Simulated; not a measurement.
## Single-point calculation of SiNH$_{4}$O$_{2}$

SiNH$_{4}$O$_{2}$, multiplicity 2, computed with UKS BHLYP-D4/def2-TZVPP.

The geometry comes from this level: PBE0-D4/def2-TZVP.

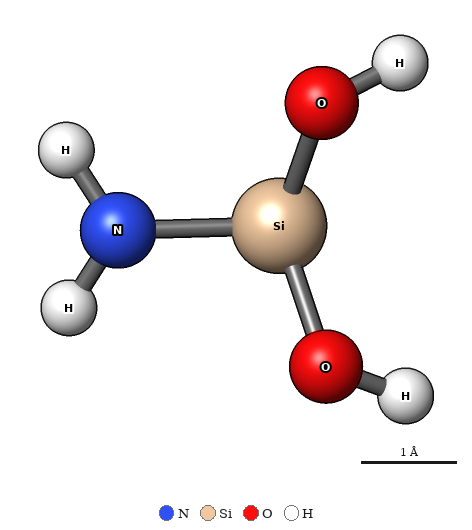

Figure 1. The structure (ball-and-stick view, seen at a tilt).

## Summary

| quantity | value |
| --- | --- |
| outcome | converged |
| total energy | −13529.3291 eV |
| mean-field energy | −13529.1591 eV |
| dispersion energy | −0.1700 eV |
| ⟨S²⟩ | 0.753 |
| SCF solution under orbital rotations | stable |
| HOMO (either spin) | −6.45 eV |
| LUMO (either spin) | −0.82 eV |
| hardware | 4 CPU threads, shared host |
| wall time | 1.6 s (CPU time 5.7 s) |
| peak memory | 0.5 GiB |

## Input
```yaml
crystal:
  periodic: [false, false, false]
  atoms:
    - {symbol: N, position_ang: [-0.497988, 1.267000, 0.129325]}
    - {symbol: Si, position_ang: [0.096003, -0.243642, -0.376010]}
    - {symbol: O, position_ang: [1.641629, -0.288271, 0.202587]}
    - {symbol: O, position_ang: [-0.956478, -1.334688, 0.277860]}
    - {symbol: H, position_ang: [0.071205, 2.094005, 0.065112]}
    - {symbol: H, position_ang: [-1.483642, 1.467442, 0.110502]}
    - {symbol: H, position_ang: [2.250895, -0.848017, -0.280890]}
    - {symbol: H, position_ang: [-1.029424, -2.171030, -0.184186]}
basis:
  gaussian: {orbitals: def2-TZVPP}
magnetization: {spin_polarized: true, initial_magnetization: 1}
hamiltonian: {xc: {name: BHLYP}, dispersion: d4}
output: {orbitals: {seedname: orbitals}}
```

## Log
```
Functional definition: BHLYP
  name "BHLYP"
  cite "Becke, J. Chem. Phys. 98, 1372 (1993) doi:10.1063/1.464304"
  cite "Becke, Phys. Rev. A 38, 3098 (1988) doi:10.1103/PhysRevA.38.3098"
  cite "Lee, Yang & Parr, Phys. Rev. B 37, 785 (1988) doi:10.1103/PhysRevB.37.785"
  parameter a = 0.5
  exchange = (1 - a)*b88_x + a*exact_x
  correlation = lyp_c
1069 factors; their error is unknown
mean field evaluation 1: about -13518.5218 eV, gradient 5.6e1 eV
mean field evaluation 2: about -13513.6946 eV, gradient 6.6e1 eV
mean field evaluation 4: about -13529.0604 eV, gradient 1.8e0 eV
mean field evaluation 8: about -13529.0774 eV, gradient 4.1e-2 eV
mean field evaluation 16: about -13529.1590 eV, gradient 1.9e-4 eV
mean field -13529.15897460 eV, -497.1874219231 hartree, gradient 4.4e-5 eV, S^2 0.753219; 0 other end points of the search recorded, 0 dependent functions left out
reference -13529.15913148 eV, -497.1874276885 hartree; 21, 20 occupied and 170, 171 virtual orbitals, 1069 factors
Total energy: -13529.32913135 eV, -497.1936750683 hartree
```

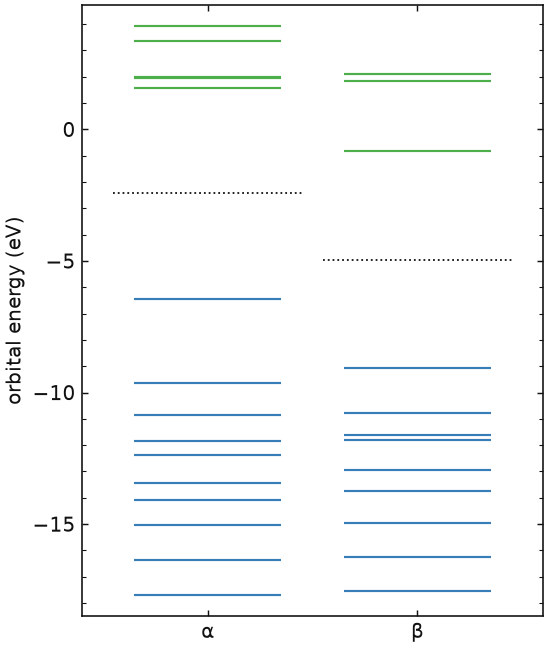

Figure 2. Orbital energies near the frontier for α and β spins; the dotted line parts filled from empty levels, and levels within 0.02 eV of each other stand side by side. α: highest filled −6.45 eV, lowest empty 1.58 eV, 8.03 eV apart; β: highest filled −9.08 eV, lowest empty −0.82 eV, 8.26 eV apart.
